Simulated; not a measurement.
# The substitutional impurity Tl_Al in AlN (P6_3mc) at charge 0, part 2 of 2

Aim: the structure, spin and electronic states of Tl_Al in AlN (P6_3mc) with charge 0. The model is a cell of 72 host atoms with 1 Al taken out and 1 Tl put in.

Plane-wave PAW DFT, r2SCAN; relaxation and single points of a defect supercell.

So far: The starting structure; Relaxation, r2SCAN.

## Step 2: Relaxation, r2SCAN (continued)

Level of this step: plane-wave PAW DFT, r2SCAN; relaxation of all atoms of a defect supercell; PAW set soft_1.

The steps of the relaxation:

```csv
step,energy less that of the first step (eV),largest force component (eV/Å)
1,0.0000,8.5712
2,-5.4125,4.3526
3,-7.2100,1.5348
4,-7.3953,0.5283
5,-7.4589,0.1264
6,-7.4613,0.0634
7,-7.4616,0.0089
```

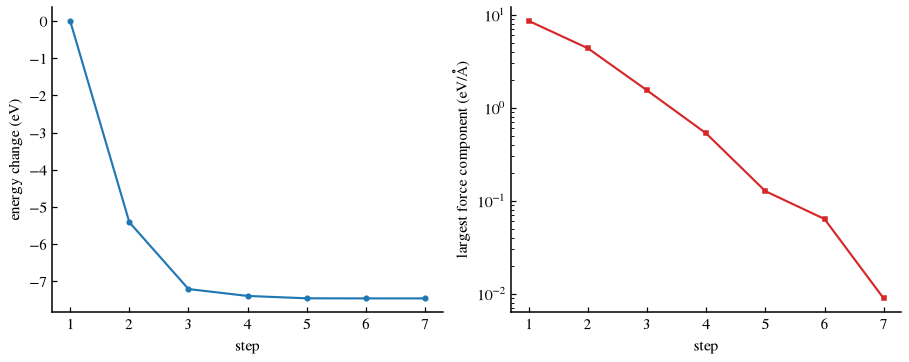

Energy and largest force along the relaxation.

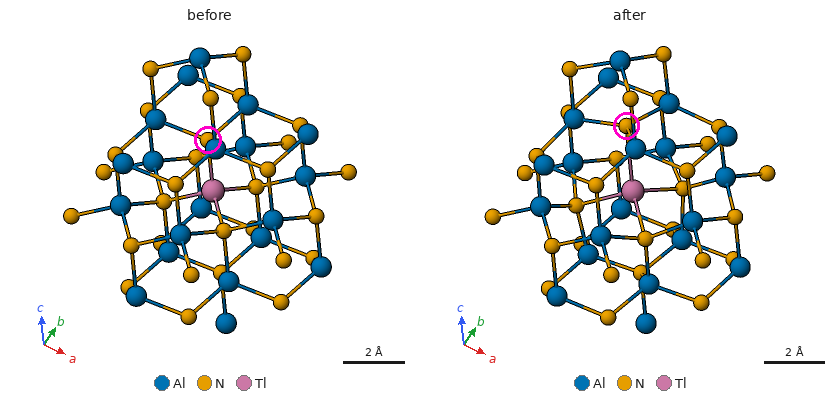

Before and after: the atoms that start within 5 Å of the centre. N40, which moves most, is ringed if it is among them.

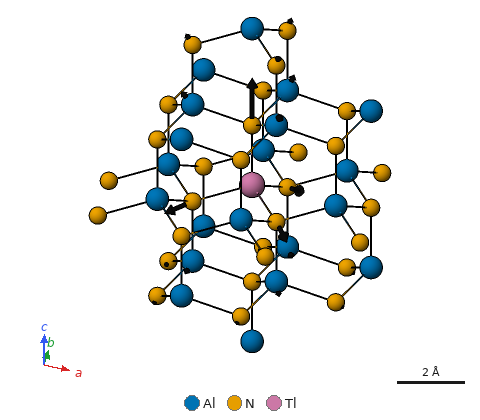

Displacements in the relaxation from the typed sites near the centre, exaggerated, the mean shift taken out; the longest in the cell stands for 0.60 Å.

The atoms that moved most (Å, from the sites as typed, ahead of the random displacement, the mean shift of all atoms taken out):

```
atom      dx      dy      dz  length
 N40   0.002   0.000   0.596   0.596
 N11  -0.259  -0.156  -0.148   0.337
 N43   0.006   0.300  -0.146   0.334
 N35   0.235  -0.136  -0.140   0.305
Al37   0.063  -0.037   0.091   0.117
Al45   0.001   0.074   0.089   0.116
Al13  -0.063  -0.037   0.087   0.114
 Al9  -0.036  -0.023  -0.079   0.090
```

The largest force component ends at 0.0089 eV/Å, within the tolerance of 0.02 eV/Å. The energy fell by 7.46 eV, counted from the randomly displaced start.

Neighbours of Tl34 at the end:

```
atom  distance (Å)
 N35         2.211
 N11         2.218
 N43         2.218
 N40         2.480
 N36         3.091
Al10         3.118
Al42         3.120
 Al2         3.135
Al66         3.139
Al26         3.144
Al58         3.145
Al13         3.162
 Al9         3.165
Al45         3.166
Al41         3.166
Al33         3.175
```

## Step 3: Levels and charges at this geometry

The relaxed structure is kept and the sampling changed to a 2×2×2 shifted mesh. This run also reports how far each state near the gap is spread, and the spin density at the nuclei.

The sampling is now a 2×2×2 shifted mesh.

q0_M2.point/input.yaml

```yaml
crystal:
  checkpoint: "../q0_M2.relax.run"
  host: checkpoint
basis:
  ecutwfc: 500
  xc_grid: 2
hamiltonian:
  xc: r2scan
  pseudopotentials: { kind: paw, paw: { folder: soft_1 } }
kpoints:
  mp_grid: { grid: [2, 2, 2], shift: [0.5, 0.5, 0.5] }
magnetization:
  spin_polarized: true
  initial_magnetization: 2
  spin_locking: { lock_magnetization: hard }
scf:
  occupations: { method: fermi_dirac, width: 0.01 }
  max_iter: 60
output:
  forces: true
  eigenvalues: true
  charged_corrections:
    epsilon: [4.49, 4.49, 4.72]
    static_epsilon: [8.15, 8.15, 9.65]
    defect_position: [0.444444, 0.555556, 0.499602]
  eigenstates: { localisation: true }
  populations: true
  efg: {}
  band_densities: [{ bands: [v1, v1] }, { bands: [c1, c1] }]
  write_density: true
  write_potential: true
  volumetric_format: npy
  elf: true
checkpoint:
  read: "../q0_M2.relax.run"
  write: "../q0_M2.point.run"
  compress: false
  write_wavefunctions: false
  write_every: 100000
```

Launch:

```sh
$ dft run input.yaml --threads 4 --pin off --max-ram 15073MiB --backend cpu --events-out ev --progress --plain --runs-dir out
```

Numbers of over 12 decimals in the logs are rounded to 6 here.

Output:

```text
[...]
crystal.checkpoint: the structure is that of <dir>, a `relax` run, at its step 7: its result, under r2scan at a charge of 0 e; 72 atoms read, 0 with a starting moment; crystal.structure_sha256 for this input is
Tl: output.efg is read without spin–orbit coupling, which moves field gradients at and beside such atoms by some per cent and up to a factor of two; PAW files take it under magnetization.noncollinear and magnetization.spin_orbit
[...]
Crystal: 72 atoms, lattice volume = 748.907 Å³
Basis set: ecut = 500 eV, 18913 PW (Γ), exchange–correlation on 144×144×150 points (8 copies of the dense FFT grid, shifted against one another)
Bands: 222, of which v1, the nominal top of the filled ones, is band 149 counted from 1 (148 counted from 0)
Symmetry: 1 space group operations
[...]
k-points: 4 of 8 (time reversal used)
[...]
Stability of the state it starts from, as read at its close in the collinear treatment: not read, because the mixer in use, unlike msr1, does not test its closes by its own steps (another_mixer); its run was given moments
Starting moments: Σ|m| = 2 μB on 72 of 72 sites; this step starts from the density that it was given
[...]
SCF iter   9: F=-44335.732363 eV  HF=-44335.732363 eV  |F-HF|=2.75e-9  |Δ(HF+E_count)|=   2.20e-7  Δρ=1.25e-6 (↑1.08e-6 ↓1.25e-6)  dr2=2.50e-8  dr2_τ=4.19e-10  dr2_m=1.62e-9  M=2.000 μB ∫|m|=2.224 μB  ethr=3.36e-11  ⟨swp⟩=11.0  Hψ=11292  notcnv=0
SCF 1 converged in 9 iterations: F = -44335.732363 eV  dr2 = 2.50e-8
[...]
this state was not tested for a lower state beside it, because the mixer in use, unlike msr1, does not test its closes by its own steps (another_mixer; see scf.mixing.algorithm and scf.lower_state_search)
SCF converged after 9 iterations
Magnetization: 2.0000 μB (150.0000 up, 148.0000 down)
Absolute magnetization: 2.2227 μB (∫|ρ↑−ρ↓|, with the PAW one-centre terms)
[...]
Per-site moments (μB) at R_I (Å): [(0.000224619, 0.774703), (-0.00056947, 0.755308), (0.00171427, 0.778231), [... 69 left out ...]
Free energy (F): -44335.732363 eV
[...]
Internal energy: -44335.732361 eV  (E = F + TS)
E sigma→0 (E₀):  -44335.732362 eV
Entropy (-TS):   -0.000002 eV (-0.000 meV/atom)
Fermi energy:    9.033436 (↑ 11.521456, ↓ 7.686705) eV
[...]
--- Forces (eV/Å), atoms counted from 1 ---
  atom   1  Al     0.01430364    -0.02214573    -0.03103262
  atom   2  Al    -0.07168367    -0.01222591    -0.01957867
  [... 7 atoms left out ...]
  atom  10  Al    -0.01638232     0.01569708    -0.02185782
  atom  11  N      0.03160873     0.10283159    -0.00907261
  [... 14 atoms left out ...]
  atom  26  Al    -0.03133899     0.00330546    -0.01560182
  [... 7 atoms left out ...]
  atom  34  Tl    -0.00855328     0.01657135     0.01339426
  atom  35  N      0.07824979    -0.05082751     0.03136463
  atom  36  N     -0.04291836     0.02757552     0.03668185
  [... 3 atoms left out ...]
  atom  40  N     -0.01265834     0.00315222    -0.00545083
  [... 1 atom left out ...]
  atom  42  Al    -0.01206405    -0.00030175    -0.01787492
  atom  43  N     -0.07435048    -0.08159434    -0.01471154
  [... 14 atoms left out ...]
  atom  58  Al    -0.01230914     0.02373019    -0.00520318
  [... 14 atoms left out ...]
  max |Σ_I F_I| component: 5.53e-2 eV/Å
--- PAW observables at the nuclei: V_zz in 10²¹ V/m², potentials from the cell's mean, atoms counted from 1 ---
  [... 18 lines on atoms farther from the defect left out ...]
  atom  10  Al V_zz =    +1.211903   η = 0.9030   by run symmetry: allowed
            electrostatic potential = -1231.625958 V   contact ρ = 10108.309874 e/Å³   contact ρ_s (e/Å³): all electrons -0.045462, valence -0.043908
  atom  11  N  V_zz =    +2.653660   η = 0.2307   by run symmetry: allowed
[...]
atom  26  Al V_zz =    +1.217856   η = 0.7415   by run symmetry: allowed
[...]
atom  34  Tl V_zz =   +39.859364   η = 0.0233   by run symmetry: allowed
[...]
atom  35  N  V_zz =    +2.686370   η = 0.2187   by run symmetry: allowed
[...]
atom  36  N  V_zz =    +0.152057   η = 0.2684   by run symmetry: allowed
[...]
atom  40  N  V_zz =    +7.410609   η = 0.0021   by run symmetry: allowed
[...]
atom  42  Al V_zz =    +1.211465   η = 0.8903   by run symmetry: allowed
[...]
atom  43  N  V_zz =    +2.682253   η = 0.2288   by run symmetry: allowed
[...]
atom  58  Al V_zz =    +1.227576   η = 0.7433   by run symmetry: allowed
[...]
--- Band table (eV; the first three rows and the last of 8) ---
[...]
[... further k-points left out ...]
--- Löwdin populations: 72 sites ---
  site symbol       q [e]    m [muB]
     0     Al      1.8593    -0.0001
     1     Al      1.8640    -0.0022
  [... 7 atoms left out ...]
     9     Al      1.8646    -0.0023
    10      N      6.0020     0.1982
  [... 14 atoms left out ...]
    25     Al      1.8637    -0.0024
  [... 7 atoms left out ...]
    33     Tl     12.4509     0.3297
    34      N      6.0019     0.1871
    35      N      6.0529     0.0140
  [... 3 atoms left out ...]
    39      N      5.8315     0.7011
  [... 1 atom left out ...]
    41     Al      1.8646    -0.0024
    42      N      6.0012     0.1986
  [... 14 atoms left out ...]
    57     Al      1.8635    -0.0024
  [... 14 atoms left out ...]
  spilling = 0.008166 (of n_electrons = 298.000000)
--- Band densities, each state counted as filled ---
  window                                       electrons  max residual (eV)  cut levels
  bands: [v1, v1]                    1.000000 + 1.000000             2.2e-5           0
  bands: [c1, c1]                    1.000000 + 1.000000             3.2e-5           0
```

Run time: 3.4 min. Hardware: 4 threads of Arm Neoverse V2, shared host; peak memory 4.7 GiB.

Reading the cycles: dr2 is the Hartree energy of the density residual (eV), the measure of convergence; HF is the Harris–Foulkes estimate of the energy, which meets the free energy F at convergence.

Under r2SCAN at a 2×2×2 shifted mesh the largest force component on this structure is 0.10 eV/Å, so it isn't at rest in these settings.

From eigenstates.tsv, first k-point; energies on the run's zero. The participation number counts the atoms that a state is spread over, of 72; bands count from 0.

| spin | band | energy (eV) | occupation | participation | largest share on | share |
| --- | --- | --- | --- | --- | --- | --- |
| down | 142 | 6.713 | 1.00 | 43.5 | N7 | 0.04 |
| down | 143 | 6.818 | 1.00 | 32.4 | N36 | 0.08 |
| down | 144 | 6.847 | 1.00 | 37.4 | N28 | 0.06 |
| down | 145 | 6.893 | 1.00 | 35.1 | N11 | 0.08 |
| down | 146 | 7.093 | 1.00 | 14.9 | N11 | 0.16 |
| down | 147 | 7.427 | 1.00 | 8.2 | N35 | 0.27 |
| down | 148 | 7.857 | 0.00 | 6.4 | N40 | 0.37 |
| down | 149 | 11.417 | 0.00 | 7.7 | Tl34 | 0.25 |
| down | 150 | 13.078 | 0.00 | 54.8 | Tl34 | 0.05 |
| down | 151 | 13.167 | 0.00 | 58.1 | Al61 | 0.03 |
| down | 152 | 13.302 | 0.00 | 62.3 | Tl34 | 0.04 |
| up | 144 | 6.769 | 1.00 | 31.0 | N43 | 0.08 |
| up | 145 | 6.814 | 1.00 | 37.5 | N60 | 0.05 |
| up | 146 | 6.860 | 1.00 | 35.1 | N11 | 0.07 |
| up | 147 | 6.973 | 1.00 | 41.5 | N43 | 0.05 |
| up | 148 | 7.108 | 1.00 | 10.3 | N35 | 0.22 |
| up | 149 | 10.273 | 1.00 | 6.7 | Tl34 | 0.29 |
| up | 150 | 12.941 | 0.00 | 33.5 | Tl34 | 0.11 |
| up | 151 | 13.090 | 0.00 | 44.4 | Tl34 | 0.07 |
| up | 152 | 13.226 | 0.00 | 58.7 | Tl34 | 0.05 |
| up | 153 | 13.309 | 0.00 | 61.9 | Tl34 | 0.04 |
| up | 154 | 13.435 | 0.00 | 65.7 | Al22 | 0.03 |

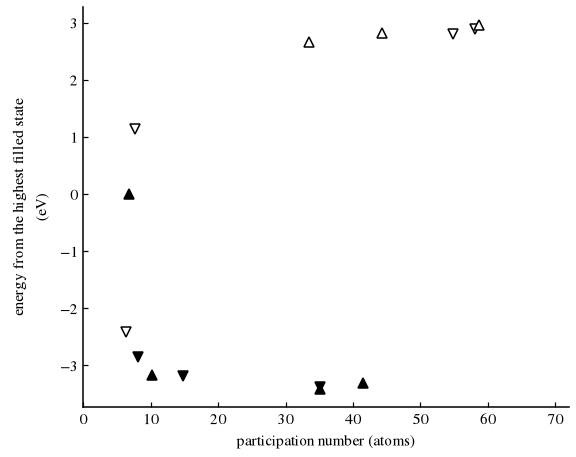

States next to the filling edge at the first k-point: energy against spread. Filled marks are occupied, open marks empty; triangles up and down are the spins.

Under r2SCAN at the first k-point of a 2×2×2 shifted mesh, the highest filled state is spin up, spread over 7 of 72 atoms, and the lowest empty one, 2.42 eV below it, is spin down, spread over 6 of 72 atoms.

Löwdin populations of the atoms near the centre, and their excess over far atoms of the same element, which can also hold differences between inequivalent host sites (the log counts sites from 0):

```csv
atom,distance from the centre (Å),electrons,excess
Tl34,0.02,12.451,-
N35,2.20,6.002,-0.066
N43,2.22,6.001,-0.067
N11,2.22,6.002,-0.066
N40,2.49,5.832,-0.236
N36,3.08,6.053,-0.015
Al42,3.13,1.865,0.004
Al10,3.13,1.865,0.004
```

The largest moments in the atoms' spheres: N40 0.51, N43 0.15, N11 0.15, N35 0.14, Tl34 0.10, N39 0.06 μB.

Isotropic hyperfine couplings from the contact spin densities (Fermi contact term with core polarisation, no dipolar part), the largest:

```
atom  isotope  distance from the centre (Å)  contact spin density (e/Å³)  A (MHz)
Tl34    205Tl                          0.02                          156  30329.8
 N40      14N                          2.49                         1.76     42.1
 N11      14N                          2.22                        0.802     19.2
 N43      14N                          2.22                        0.798     19.1
 N35      14N                          2.20                        0.777     18.6
Al37     27Al                          3.18                       -0.146    -12.6
Al13     27Al                          3.18                       -0.145    -12.5
Al45     27Al                          3.18                       -0.144    -12.5
Al42     27Al                          3.13                      -0.0455     -3.9
Al10     27Al                          3.13                      -0.0455     -3.9
```

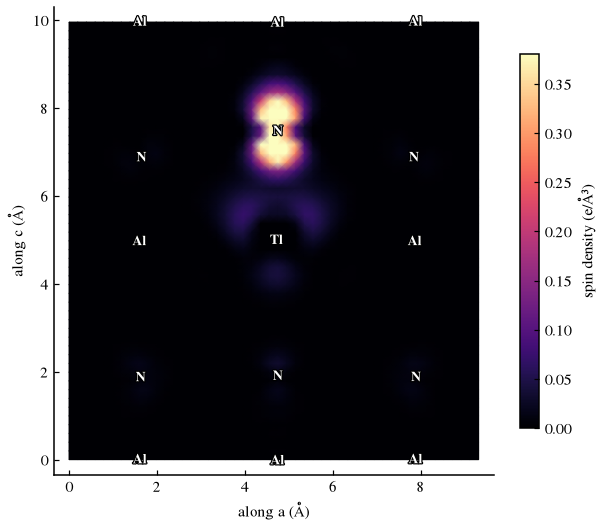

Spin density in the ac plane at fractional y = 0.556, through the centre, with atoms of Al and N and Tl within 0.45 Å of it.

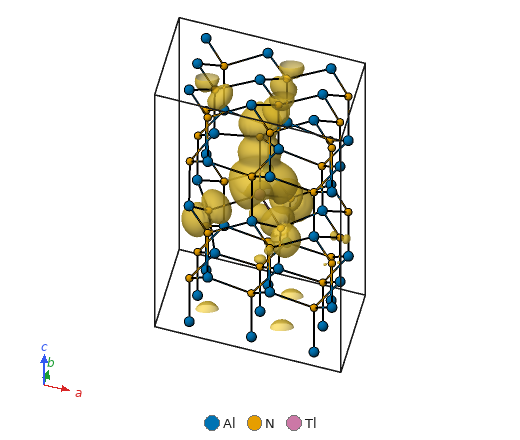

Surface of spin density = 0.019 e/Å³, which holds about 70 % of the integral of its size.

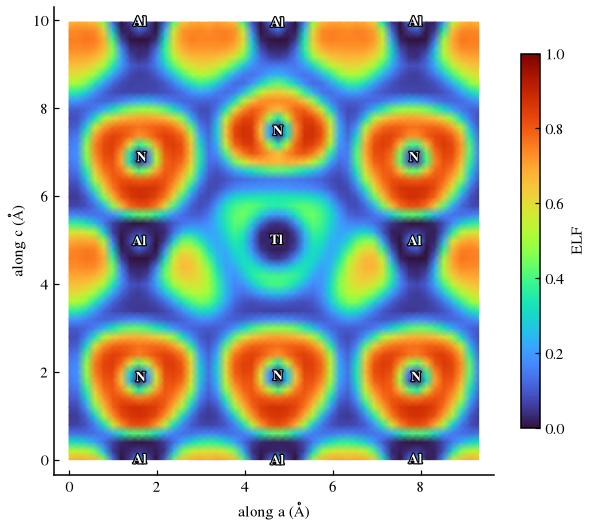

ELF in the ac plane at fractional y = 0.556, through the centre, with atoms of Al and N and Tl within 0.45 Å of it. It is the smooth field of the valence electrons, not physical close to the nuclei.

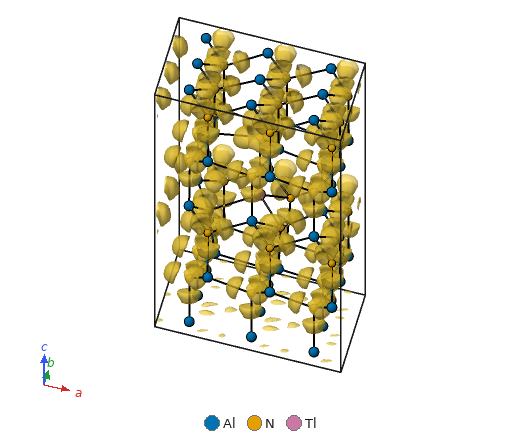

Surface of ELF = 0.83.

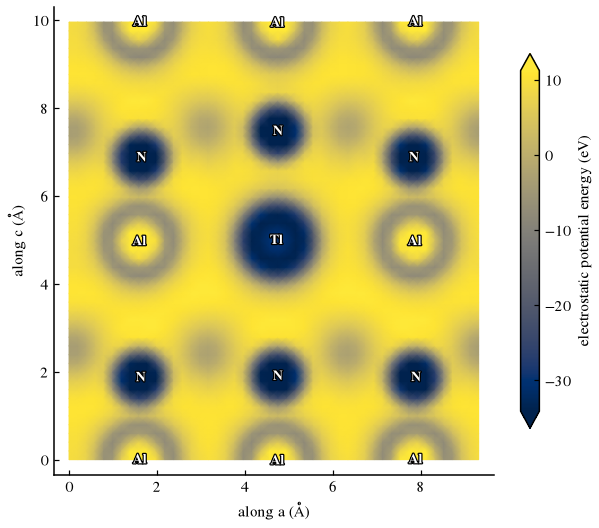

Electrostatic potential energy in the ac plane at fractional y = 0.556, through the centre, with atoms of Al and N and Tl within 0.45 Å of it. With pseudopotentials it is smooth inside the atoms' cores, unlike the true potential.

From the caveats of place-levels on the r2SCAN run of this state at a 2×2×2 shifted mesh, each cut to its opening words:

- charge 0 (2 μB): its displacements don't fall off away from the defect: farther atoms stand 0.026 Å off the host's places
- charge 0 (2 μB): its moments are held at its close (magnetization.spin_locking), by a field of 1.239 eV a Bohr magneton, and its energy and levels are of the state that this [...]
- charge 0 (2 μB): flagged: stability check not made

## Step 4: Outcome

```json
{
  "charge": "0",
  "total moment": "2.00 μB, locked in the input",
  "energy over the lowest state of this charge, uncorrected": "3.60 eV",
  "energy gained in the first finished relaxation of this state as set up": "7.46 eV, from the randomly displaced start",
  "largest displacement from the ideal sites": "0.60 Å",
  "neighbours of Tl34": "N 2.21, N 2.22, N 2.22, N 2.48, N 3.09, Al 3.12, Al 3.12, Al 3.13, Al 3.14, Al 3.14, Al 3.14, Al 3.16, Al 3.17, Al 3.17 Å",
  "move of Tl34 off its site": "0.02 Å",
  "highest filled state at the first k-point": "spin up, spread over 7 of 72 atoms",
  "lowest empty state at the first k-point": "2.42 eV below it, spin down, spread over 6 of 72 atoms",
  "largest moment in an atom's sphere": "0.51 μB on N40",
  "largest contact hyperfine coupling": "30330 MHz (205Tl, Tl34)"
}
```

**Reading.** At charge 0 the cell relaxes by 7.46 eV from its start (a figure that depends in part on that start) in its first finished relaxation; after the last one (r2SCAN) atoms stand up to 0.60 Å from the ideal sites; at the first k-point the highest filled state is spread over 7 of 72 atoms and the lowest empty one lies 2.42 eV below it. place-levels (r2SCAN) holds charge 0 at 0 μB (lowest) and 2 μB (3.60 eV over the lowest), and puts (+1/0) at -0.10 eV (with band filling) and (0/−1) at 4.21 eV (no change of the lowest state) above the valence top, with a gap of 4.88 eV. Another run of this charge, with another spin or start, lies 3.60 eV lower under r2SCAN at a 2×2×2 shifted mesh, so this is not the ground state. The energy fell by 7.462 eV from the randomly displaced start; against the sites as typed, N40 ends farthest off, by 0.60 Å, once the mean shift is taken out. What this leaves open: r2SCAN makes the gap too small and tends to spread out bound carriers; spin–orbit coupling, which can matter with heavy atoms, is left out; force components of up to 0.10 eV/Å remain in a run at the final settings.

[Logs are printed without paths, hosts, clocks, repeated set-up lines and the standing remarks that a program may print on its own settings, such as how far it seeks lower states.]

[Hosts, paths, dates, database ids (printed as entryN), source tags and the programs' standing remarks are cut or masked in the printed files.]

[A defect's name tells the site on which it was built; relaxed atoms can leave that site.]

[For some hosts the program warned that the k-mesh of the response run may be too coarse for force constants and the static dielectric constant; such warnings are not shown here.]
